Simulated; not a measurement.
**CdH₇NOSi₂: a spread of methods and bases**

Aim: run CdH₇NOSi₂ under a spread of inputs, and see what each costs and gives.

Computed with an electronic-structure code, Gaussian basis. Level: the settings change from run to run.

### Step 1. The molecule

The structure was relaxed beforehand with PBE0-D4 in a triple-zeta def2 set. Cd takes a core potential in def2 sets; no spin-orbit term is included.

SMILES `[OH][Cd][N]([SiH3])[SiH3]`, 12 atoms, charge 0, spin multiplicity 1.

Atoms are counted from 1 here; the program's logs count them from 0.

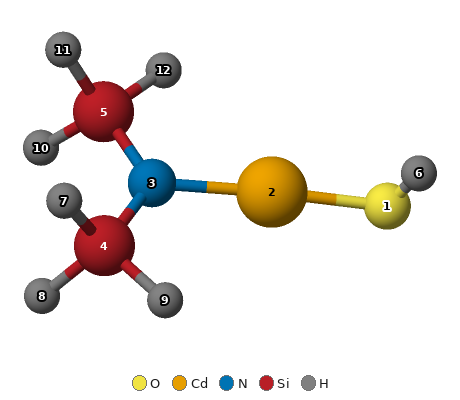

The geometry (oxygen yellow, cadmium amber, nitrogen blue, silicon red, hydrogen grey); atoms are numbered from 1 in the order of the file.

### Step 2. PBE-QIDH/def2-SVPD

Set apart from the defaults: charge -1, multiplicity 2, a point charge of -1.00 e beside it, the search for lower states set to full.

in.yaml

```yaml
crystal:
  periodic: [false, false, false]
  atoms:
    - {symbol: O, position_ang: [0.091663, 3.627788, 0.978160]}
    - {symbol: Cd, position_ang: [0.027040, 1.744651, 0.448788]}
    - {symbol: N, position_ang: [0.050276, -0.215904, 0.002822]}
    - {symbol: Si, position_ang: [-1.087571, -1.237525, 0.790205]}
    - {symbol: Si, position_ang: [1.185709, -0.765513, -1.166408]}
    - {symbol: H, position_ang: [-0.482173, 4.182934, 0.445356]}
    - {symbol: H, position_ang: [-2.038822, -1.870969, -0.167939]}
    - {symbol: H, position_ang: [-0.423758, -2.337039, 1.546972]}
    - {symbol: H, position_ang: [-1.881504, -0.420017, 1.753201]}
    - {symbol: H, position_ang: [2.091531, -1.814751, -0.617901]}
    - {symbol: H, position_ang: [0.523820, -1.338904, -2.373594]}
    - {symbol: H, position_ang: [2.020790, 0.390251, -1.605563]}
basis:
  gaussian: {orbitals: def2-SVPD, point_charges: [{charge: -1.00, position_ang: [7.052, 0.250, 0.132]}]}
total_charge: -1
magnetization: {spin_polarized: true, initial_magnetization: 1}
hamiltonian: {xc: {name: PBE-QIDH}}
scf: {lower_state_search: full}
output: {forces: true}
```

Started as:

```console
dft run in.yaml --threads 4 --pin off --events-out ev --progress --plain --max-ram 11315MiB
```

What it wrote:

```text
Functional definition: PBE-QIDH
  name "PBE-QIDH"
  cite "Brémond, Sancho-García, Pérez-Jiménez & Adamo, J. Chem. Phys. 141, 031101 (2014) doi:10.1063/1.4890314"
  cite "Perdew, Burke & Ernzerhof, Phys. Rev. Lett. 77, 3865 (1996) doi:10.1103/PhysRevLett.77.3865"
  parameter a = 3^(-1/3)
  parameter c = 1/3
  exchange = (1 - a)*pbe_x + a*exact_x
  correlation = (1 - c)*pbe_c + c*(mp2_os + mp2_ss)
1762 factors; integrals over basis functions are off by at most 8.5e-4 eV
mean field evaluation 1: about -23926.8500 eV, gradient 2.7e1 eV
mean field evaluation 2: about -23926.9992 eV, gradient 2.7e1 eV
mean field evaluation 4: about -23930.3272 eV, gradient 3.0e0 eV
mean field evaluation 8: about -23930.4386 eV, gradient 3.7e-1 eV
mean field evaluation 16: about -23930.4564 eV, gradient 2.1e-2 eV
mean field evaluation 32: about -23930.4564 eV, gradient 6.6e-5 eV
mean field evaluation 64: about -23930.4471 eV, gradient 2.6e-1 eV
mean field evaluation 96: about -23930.2111 eV, gradient 1.1e0 eV
mean field evaluation 128: about -23930.4564 eV, gradient 5.4e-6 eV
mean field evaluation 160: about -23930.4564 eV, gradient 1.3e-4 eV
mean field -23930.45643059 eV, -879.4280531783 hartree, gradient 5.6e-6 eV, S^2 0.754022; 7 other end points of the search recorded, 0 dependent functions left out
12 core orbitals not correlated, not the lowest: weight in the atoms' cores, before any rotation towards them, 1.000 or more for the frozen orbitals, at most 0.000 for the correlated occupied ones
reference -23930.45645164 eV, -879.4280539518 hartree; 24, 23 occupied and 145, 146 virtual orbitals, 1762 factors
second order -31.31817833 eV of doubles, -0.00000000 eV of singles
the calculation of the forces begins
Total energy: -23940.89584442 eV, -879.8116945603 hartree
Atom 0 at     0.091663     3.627788     0.978160 Å, force     0.423753     1.929883     0.833565 eV/Å
Atom 1 at     0.027040     1.744651     0.448788 Å, force    -0.672089     0.295949    -0.373882 eV/Å
Atom 2 at     0.050276    -0.215904     0.002822 Å, force    -0.028815    -1.856464    -0.145769 eV/Å
Atom 3 at    -1.087571    -1.237525     0.790205 Å, force     0.565647     0.420811    -0.370875 eV/Å
Atom 4 at     1.185709    -0.765513    -1.166408 Å, force    -0.011546     0.070580     0.371928 eV/Å
Atom 5 at    -0.482173     4.182934     0.445356 Å, force    -0.106170    -0.054766    -0.111092 eV/Å
Atom 6 at    -2.038822    -1.870969    -0.167939 Å, force    -0.204339    -0.204881     0.030638 eV/Å
Atom 7 at    -0.423758    -2.337039     1.546972 Å, force    -0.117894    -0.222348     0.129454 eV/Å
Atom 8 at    -1.881504    -0.420017     1.753201 Å, force    -0.142770    -0.071784     0.098253 eV/Å
Atom 9 at     2.091531    -1.814751    -0.617901 Å, force     0.082244    -0.108166    -0.152060 eV/Å
Atom 10 at     0.523820    -1.338904    -2.373594 Å, force     0.023092    -0.123256    -0.217660 eV/Å
Atom 11 at     2.020790     0.390251    -1.605563 Å, force    -0.003216    -0.050230    -0.095829 eV/Å
Dipole moment:     0.539265    -0.631676    -0.163113 e Å
```

It took 30 s on 4 threads of Intel Xeon 6975P-C, shared host; peak memory 1.1 GiB.

Largest force 2.144 eV/Å, ⟨S²⟩ 0.754.

### Step 3. PBEsol/x2c-TZVPPall

Set apart from the defaults: atoms shaken by 0.15 Å, D4 dispersion, the search for lower states set to light.

in.yaml

```yaml
crystal:
  periodic: [false, false, false]
  atoms:
    - {symbol: O, position_ang: [0.053893, 3.517686, 0.888080]}
    - {symbol: Cd, position_ang: [-0.014997, 1.714107, 0.698380]}
    - {symbol: N, position_ang: [0.090882, 0.117140, -0.180524]}
    - {symbol: Si, position_ang: [-1.259344, -1.571231, 0.554143]}
    - {symbol: Si, position_ang: [1.268080, -0.672764, -1.144612]}
    - {symbol: H, position_ang: [-0.487094, 4.064837, 0.535892]}
    - {symbol: H, position_ang: [-2.173851, -2.047429, 0.067024]}
    - {symbol: H, position_ang: [-0.691832, -2.334266, 1.448818]}
    - {symbol: H, position_ang: [-2.051011, -0.528521, 1.805592]}
    - {symbol: H, position_ang: [2.162605, -1.666969, -0.834284]}
    - {symbol: H, position_ang: [0.448976, -1.444831, -2.374553]}
    - {symbol: H, position_ang: [1.947121, 0.463764, -1.715247]}
basis:
  gaussian: {orbitals: x2c-TZVPPall}
hamiltonian: {xc: {name: PBEsol}, dispersion: d4}
scf: {lower_state_search: light}
```

The command is unchanged.

What it wrote:

```text
Functional definition: PBEsol
  name "PBEsol"
  cite "Perdew et al., Phys. Rev. Lett. 100, 136406 (2008) doi:10.1103/PhysRevLett.100.136406"
  cite "Perdew, Burke & Ernzerhof, Phys. Rev. Lett. 77, 3865 (1996) doi:10.1103/PhysRevLett.77.3865"
  parent pbesol
  exchange = pbesol_x
  correlation = pbesol_c
1926 factors; their error is unknown
mean field evaluation 1: about -171499.5964 eV, gradient 1.1e2 eV
mean field evaluation 2: about -171295.9491 eV, gradient 2.5e2 eV
mean field evaluation 4: about -171518.5584 eV, gradient 4.0e1 eV
mean field evaluation 8: about -171521.0419 eV, gradient 5.3e-1 eV
mean field evaluation 16: about -171521.0121 eV, gradient 1.4e-3 eV
mean field -171521.01207429 eV, -6303.2809326126 hartree, gradient 2.6e-5 eV, S^2 0.000000; 0 other end points of the search recorded, 0 dependent functions left out
reference -171521.01212860 eV, -6303.2809346084 hartree; 49, 49 occupied and 274, 274 virtual orbitals, 1926 factors
Total energy: -171521.13687683 eV, -6303.2855190212 hartree
Relativity: scalar
```

It took 2.6 s on 4 threads of Intel Xeon 6975P-C, shared host.

### Step 4. SVWN5/def2-mTZVP

Set apart from the defaults: charge -1, multiplicity 2, atoms shaken by 0.03 Å.

in.yaml

```yaml
crystal:
  periodic: [false, false, false]
  atoms:
    - {symbol: O, position_ang: [0.094089, 3.627024, 0.982259]}
    - {symbol: Cd, position_ang: [0.054927, 1.714588, 0.416817]}
    - {symbol: N, position_ang: [0.011720, -0.205232, -0.001397]}
    - {symbol: Si, position_ang: [-1.128437, -1.228255, 0.802630]}
    - {symbol: Si, position_ang: [1.203957, -0.774535, -1.179703]}
    - {symbol: H, position_ang: [-0.506203, 4.174802, 0.431229]}
    - {symbol: H, position_ang: [-1.995245, -1.812711, -0.180841]}
    - {symbol: H, position_ang: [-0.388339, -2.328168, 1.548551]}
    - {symbol: H, position_ang: [-1.940735, -0.464327, 1.757561]}
    - {symbol: H, position_ang: [2.085691, -1.819435, -0.583185]}
    - {symbol: H, position_ang: [0.521365, -1.365619, -2.311341]}
    - {symbol: H, position_ang: [2.053192, 0.351585, -1.624195]}
basis:
  gaussian: {orbitals: def2-mTZVP}
total_charge: -1
magnetization: {spin_polarized: true, initial_magnetization: 1}
hamiltonian: {xc: {name: SVWN5}}
```

Same command.

What it wrote:

```text
Functional definition: SVWN5
  name "SVWN5"
  cite "Dirac, Proc. Camb. Phil. Soc. 26, 376 (1930) doi:10.1017/S0305004100016108"
  cite "Slater, Phys. Rev. 81, 385 (1951) doi:10.1103/PhysRev.81.385"
  cite "Vosko, Wilk & Nusair, Can. J. Phys. 58, 1200 (1980) doi:10.1139/p80-159"
  exchange = slater_x
  correlation = vwn5_c
1395 factors; their error is unknown
mean field evaluation 1: about -23863.5560 eV, gradient 5.5e1 eV
mean field evaluation 2: about -23771.6217 eV, gradient 1.4e2 eV
mean field evaluation 4: about -23873.7752 eV, gradient 2.0e1 eV
mean field evaluation 8: about -23875.3250 eV, gradient 2.1e-1 eV
mean field evaluation 16: about -23875.3118 eV, gradient 1.4e-3 eV
mean field evaluation 32: about -23874.7673 eV, gradient 7.0e0 eV
mean field -23875.31181634 eV, -877.4015259828 hartree, gradient 1.6e-5 eV, S^2 0.750451; 3 other end points of the search recorded, 0 dependent functions left out
reference -23875.31186824 eV, -877.4015278902 hartree; 36, 35 occupied and 105, 106 virtual orbitals, 1395 factors
Total energy: -23875.31186824 eV, -877.4015278902 hartree
```

Run time: 1.2 s. Hardware: 4 threads of Intel Xeon 6975P-C, shared host.

⟨S²⟩ 0.750.

### Step 5. revPBE/def2-mTZVPP

Set apart from the defaults: atoms shaken by 0.03 Å, D4 dispersion.

in.yaml

```yaml
crystal:
  periodic: [false, false, false]
  atoms:
    - {symbol: O, position_ang: [0.062501, 3.607315, 0.966492]}
    - {symbol: Cd, position_ang: [0.040849, 1.772611, 0.421740]}
    - {symbol: N, position_ang: [0.047533, -0.252483, 0.023863]}
    - {symbol: Si, position_ang: [-1.166557, -1.223131, 0.797473]}
    - {symbol: Si, position_ang: [1.117102, -0.785070, -1.159486]}
    - {symbol: H, position_ang: [-0.511394, 4.204770, 0.416448]}
    - {symbol: H, position_ang: [-2.043009, -1.865252, -0.193509]}
    - {symbol: H, position_ang: [-0.341061, -2.367187, 1.499562]}
    - {symbol: H, position_ang: [-1.891669, -0.369398, 1.694942]}
    - {symbol: H, position_ang: [2.073455, -1.847932, -0.615186]}
    - {symbol: H, position_ang: [0.503641, -1.330983, -2.399858]}
    - {symbol: H, position_ang: [2.063729, 0.397907, -1.582627]}
basis:
  gaussian: {orbitals: def2-mTZVPP}
hamiltonian: {xc: {name: revPBE}, dispersion: d4}
```

The command is unchanged.

What it wrote:

```text
Functional definition: revPBE
  name "revPBE"
  cite "Zhang & Yang, Phys. Rev. Lett. 80, 890 (1998) doi:10.1103/PhysRevLett.80.890"
  cite "Perdew, Burke & Ernzerhof, Phys. Rev. Lett. 77, 3865 (1996) doi:10.1103/PhysRevLett.77.3865"
  parameter kappa = 1.245
  parameter beta = 0.06672455060314922
  exchange = pbe_x(kappa = kappa, mu = beta*pi^2/3)
  correlation = pbe_c(beta = beta)
1568 factors; their error is unknown
mean field evaluation 1: about -23949.7461 eV, gradient 1.1e2 eV
mean field evaluation 2: about -23793.0136 eV, gradient 2.3e2 eV
mean field evaluation 4: about -23964.8477 eV, gradient 5.5e1 eV
mean field evaluation 8: about -23970.5686 eV, gradient 2.0e-1 eV
mean field evaluation 16: about -23970.5501 eV, gradient 8.1e-5 eV
mean field -23970.55007099 eV, -880.9014672864 hartree, gradient 8.1e-5 eV, S^2 0.000000; 0 other end points of the search recorded, 0 dependent functions left out
reference -23970.55014054 eV, -880.9014698425 hartree; 35, 35 occupied and 135, 135 virtual orbitals, 1568 factors
Total energy: -23971.41581674 eV, -880.9332828561 hartree
```

Wall time 1 s (4 threads of Intel Xeon 6975P-C, shared host).

### Step 6. wPBEh/def2-mTZVP

This run has high accuracy.

in.yaml

```yaml
crystal:
  periodic: [false, false, false]
  atoms:
    - {symbol: O, position_ang: [0.091663, 3.627788, 0.978160]}
    - {symbol: Cd, position_ang: [0.027040, 1.744651, 0.448788]}
    - {symbol: N, position_ang: [0.050276, -0.215904, 0.002822]}
    - {symbol: Si, position_ang: [-1.087571, -1.237525, 0.790205]}
    - {symbol: Si, position_ang: [1.185709, -0.765513, -1.166408]}
    - {symbol: H, position_ang: [-0.482173, 4.182934, 0.445356]}
    - {symbol: H, position_ang: [-2.038822, -1.870969, -0.167939]}
    - {symbol: H, position_ang: [-0.423758, -2.337039, 1.546972]}
    - {symbol: H, position_ang: [-1.881504, -0.420017, 1.753201]}
    - {symbol: H, position_ang: [2.091531, -1.814751, -0.617901]}
    - {symbol: H, position_ang: [0.523820, -1.338904, -2.373594]}
    - {symbol: H, position_ang: [2.020790, 0.390251, -1.605563]}
basis:
  gaussian: {orbitals: def2-mTZVP}
hamiltonian: {xc: {name: wPBEh}}
accuracy: high
```

Same command.

What it wrote:

```text
Functional definition: wPBEh
  name "wPBEh"
  cite "Heyd, Scuseria & Ernzerhof, J. Chem. Phys. 118, 8207 (2003) doi:10.1063/1.1564060"
  cite "Krukau, Vydrov, Izmaylov & Scuseria, J. Chem. Phys. 125, 224106 (2006) doi:10.1063/1.2404663"
  cite "Heyd & Scuseria, J. Chem. Phys. 120, 7274 (2004) doi:10.1063/1.1668634"
  cite "Ernzerhof & Perdew, J. Chem. Phys. 109, 3313 (1998) doi:10.1063/1.476928"
  cite "Perdew, Burke & Ernzerhof, Phys. Rev. Lett. 77, 3865 (1996) doi:10.1103/PhysRevLett.77.3865"
  parent pbe
  parameter a = 0.25
  parameter omega = 0.11/bohr
  exchange = wpbe_x - a*pbe_x_sr(omega) + a*exact_x_sr(omega)
  correlation = pbe_c
2972 factors; integrals over basis functions are off by at most 1.9e-8 eV
157 factors; integrals over basis functions are off by at most 2.2e-9 eV
mean field evaluation 1: about -23948.2927 eV, gradient 9.1e1 eV
mean field evaluation 2: about -23865.7240 eV, gradient 1.9e2 eV
mean field evaluation 4: about -23961.7714 eV, gradient 3.0e1 eV
mean field evaluation 8: about -23963.8567 eV, gradient 1.5e0 eV
mean field evaluation 16: about -23963.8614 eV, gradient 2.3e-4 eV
mean field -23963.86141859 eV, -880.6556638447 hartree, gradient 8.5e-8 eV, S^2 0.000000; 0 other end points of the search recorded, 0 dependent functions left out
reference -23963.86142386 eV, -880.6556640381 hartree; 35, 35 occupied and 106, 106 virtual orbitals, 2972 factors
Total energy: -23963.86142386 eV, -880.6556640381 hartree
```

It took 4.3 s on 4 threads of Intel Xeon 6975P-C, shared host; peak memory 0.79 GiB.

### Step 7. BHLYP/ANO-RCC-VTZP

This run has atoms shaken by 0.15 Å, a grid of angular degree 47, D4 dispersion, relativity set to scalar.

in.yaml

```yaml
crystal:
  periodic: [false, false, false]
  atoms:
    - {symbol: O, position_ang: [0.267335, 3.554889, 0.864307]}
    - {symbol: Cd, position_ang: [0.112125, 1.733159, 0.397994]}
    - {symbol: N, position_ang: [0.131779, -0.176620, 0.088624]}
    - {symbol: Si, position_ang: [-1.109106, -1.268300, 0.652823]}
    - {symbol: Si, position_ang: [1.222987, -0.820486, -1.296421]}
    - {symbol: H, position_ang: [-0.580527, 4.292300, 0.506294]}
    - {symbol: H, position_ang: [-1.802681, -2.006568, -0.308258]}
    - {symbol: H, position_ang: [-0.605268, -2.385514, 1.447230]}
    - {symbol: H, position_ang: [-1.955181, -0.501880, 1.711463]}
    - {symbol: H, position_ang: [1.765177, -1.883174, -0.530179]}
    - {symbol: H, position_ang: [0.761955, -1.265576, -2.297257]}
    - {symbol: H, position_ang: [2.254273, 0.559828, -1.560314]}
basis:
  gaussian: {orbitals: ANO-RCC-VTZP, final_grid: {core_spheres: 20, valence_spheres: 16, degree: 47}}
hamiltonian: {xc: {name: BHLYP}, dispersion: d4, pseudopotentials: {relativity: scalar}}
output: {forces: true}
```

The command is unchanged.

What it wrote:

```text
Functional definition: BHLYP
  name "BHLYP"
  cite "Becke, J. Chem. Phys. 98, 1372 (1993) doi:10.1063/1.464304"
  cite "Becke, Phys. Rev. A 38, 3098 (1988) doi:10.1103/PhysRevA.38.3098"
  cite "Lee, Yang & Parr, Phys. Rev. B 37, 785 (1988) doi:10.1103/PhysRevB.37.785"
  parameter a = 0.5
  exchange = (1 - a)*b88_x + a*exact_x
  correlation = lyp_c
2543 factors; their error is unknown
mean field evaluation 1: about -171646.2229 eV, gradient 7.6e1 eV
mean field evaluation 2: about -171627.4305 eV, gradient 1.2e2 eV
mean field evaluation 4: about -171656.6340 eV, gradient 7.1e0 eV
mean field evaluation 8: about -171656.7264 eV, gradient 1.3e-1 eV
mean field evaluation 16: about -171657.4499 eV, gradient 4.2e-4 eV
mean field -171657.44992951 eV, -6308.2949313111 hartree, gradient 4.8e-5 eV, S^2 0.000000; 0 other end points of the search recorded, 0 dependent functions left out
the calculation of the forces begins
reference -171657.45017923 eV, -6308.2949404879 hartree; 49, 49 occupied and 245, 245 virtual orbitals, 2543 factors
Total energy: -171657.90483185 eV, -6308.3116486637 hartree
Relativity: scalar
Atom 0 at     0.267335     3.554889     0.864307 Å, force    -4.244957     5.709231    -1.415283 eV/Å
Atom 1 at     0.112125     1.733159     0.397994 Å, force    -0.266248    -0.219723    -0.074528 eV/Å
Atom 2 at     0.131779    -0.176620     0.088624 Å, force     0.075726    -2.768864    -2.700702 eV/Å
Atom 3 at    -1.109106    -1.268300     0.652823 Å, force     1.166701     1.805518     2.438434 eV/Å
Atom 4 at     1.222987    -0.820486    -1.296421 Å, force     3.761954     7.359224    10.937254 eV/Å
Atom 5 at    -0.580527     4.292300     0.506294 Å, force     4.460060    -4.038089     1.840318 eV/Å
Atom 6 at    -1.802681    -2.006568    -0.308258 Å, force    -1.180558    -0.336169    -1.502436 eV/Å
Atom 7 at    -0.605268    -2.385514     1.447230 Å, force     0.495916    -0.193082     0.254719 eV/Å
Atom 8 at    -1.955181    -0.501880     1.711463 Å, force     0.307169    -0.511691    -1.167592 eV/Å
Atom 9 at     1.765177    -1.883174    -0.530179 Å, force     1.154923    -0.965623     0.071501 eV/Å
Atom 10 at     0.761955    -1.265576    -2.297257 Å, force    -4.256064    -3.416879    -8.841643 eV/Å
Atom 11 at     2.254273     0.559828    -1.560314 Å, force    -1.474622    -2.423854     0.159958 eV/Å
Dipole moment:    -0.229928    -0.048087    -0.501949 e Å
```

Wall time 18 s (4 threads of Intel Xeon 6975P-C, shared host); peak memory 2 GiB.

Largest force 13.709 eV/Å, dipole 2.66 D.

### Step 8. SPW92/def2-SVP

Set apart from the defaults: atoms shaken by 0.03 Å, a point charge of -1.00 e beside it, high accuracy.

in.yaml

```yaml
crystal:
  periodic: [false, false, false]
  atoms:
    - {symbol: O, position_ang: [0.089144, 3.632940, 0.972408]}
    - {symbol: Cd, position_ang: [0.004838, 1.751226, 0.411171]}
    - {symbol: N, position_ang: [0.031451, -0.216421, 0.007435]}
    - {symbol: Si, position_ang: [-1.081341, -1.283752, 0.789303]}
    - {symbol: Si, position_ang: [1.165349, -0.751874, -1.126970]}
    - {symbol: H, position_ang: [-0.504884, 4.193639, 0.470206]}
    - {symbol: H, position_ang: [-2.060666, -1.919380, -0.214341]}
    - {symbol: H, position_ang: [-0.346160, -2.353170, 1.522352]}
    - {symbol: H, position_ang: [-1.900397, -0.412447, 1.765705]}
    - {symbol: H, position_ang: [2.036211, -1.766511, -0.623496]}
    - {symbol: H, position_ang: [0.558424, -1.303223, -2.373955]}
    - {symbol: H, position_ang: [2.075659, 0.354120, -1.562023]}
basis:
  gaussian: {orbitals: def2-SVP, point_charges: [{charge: -1.00, position_ang: [6.334, 0.318, -0.441]}]}
hamiltonian: {xc: {name: SPW92}}
accuracy: high
output: {forces: true}
```

Same command.

What it wrote:

```text
Functional definition: SPW92
  name "SPW92"
  cite "Dirac, Proc. Camb. Phil. Soc. 26, 376 (1930) doi:10.1017/S0305004100016108"
  cite "Slater, Phys. Rev. 81, 385 (1951) doi:10.1103/PhysRev.81.385"
  cite "Perdew & Wang, Phys. Rev. B 45, 13244 (1992) doi:10.1103/PhysRevB.45.13244"
  exchange = slater_x
  correlation = pw_c
2966 factors; integrals over basis functions are off by at most 2.2e-8 eV
mean field evaluation 1: about -23845.9292 eV, gradient 9.4e1 eV
mean field evaluation 2: about -23700.7329 eV, gradient 2.2e2 eV
mean field evaluation 4: about -23859.6659 eV, gradient 4.6e1 eV
mean field evaluation 8: about -23863.9090 eV, gradient 9.3e-1 eV
mean field evaluation 16: about -23863.9071 eV, gradient 5.4e-4 eV
mean field -23863.90713374 eV, -876.9824116276 hartree, gradient 9.1e-8 eV, S^2 0.000000; 0 other end points of the search recorded, 0 dependent functions left out
the calculation of the forces begins
reference -23863.90713847 eV, -876.9824118016 hartree; 35, 35 occupied and 95, 95 virtual orbitals, 2966 factors
Total energy: -23863.90713847 eV, -876.9824118016 hartree
Atom 0 at     0.089144     3.632940     0.972408 Å, force     0.525960    -1.063819     0.394458 eV/Å
Atom 1 at     0.004838     1.751226     0.411171 Å, force     0.094634     0.104116     0.127799 eV/Å
Atom 2 at     0.031451    -0.216421     0.007435 Å, force    -0.982915     0.976695     0.926168 eV/Å
Atom 3 at    -1.081341    -1.283752     0.789303 Å, force    -0.547896     0.725480    -0.155029 eV/Å
Atom 4 at     1.165349    -0.751874    -1.126970 Å, force     0.728222     0.593350    -1.402267 eV/Å
Atom 5 at    -0.504884     4.193639     0.470206 Å, force    -0.583889     0.431347    -0.569452 eV/Å
Atom 6 at    -2.060666    -1.919380    -0.214341 Å, force     0.218260     0.056041     0.330347 eV/Å
Atom 7 at    -0.346160    -2.353170     1.522352 Å, force     0.014542    -0.326640     0.195310 eV/Å
Atom 8 at    -1.900397    -0.412447     1.765705 Å, force     0.163977    -0.423949    -0.209843 eV/Å
Atom 9 at     2.036211    -1.766511    -0.623496 Å, force     0.812910    -1.232592     0.686943 eV/Å
Atom 10 at     0.558424    -1.303223    -2.373955 Å, force    -0.363401    -0.147065    -0.313373 eV/Å
Atom 11 at     2.075659     0.354120    -1.562023 Å, force    -0.043994     0.304248    -0.007234 eV/Å
Dipole moment:     0.047352     0.168519    -0.160868 e Å
```

Run time: 2.6 s. Hardware: 4 threads of Intel Xeon 6975P-C, shared host.

Largest force 1.688 eV/Å, dipole 1.14 D.

[end of part 1 of 2]
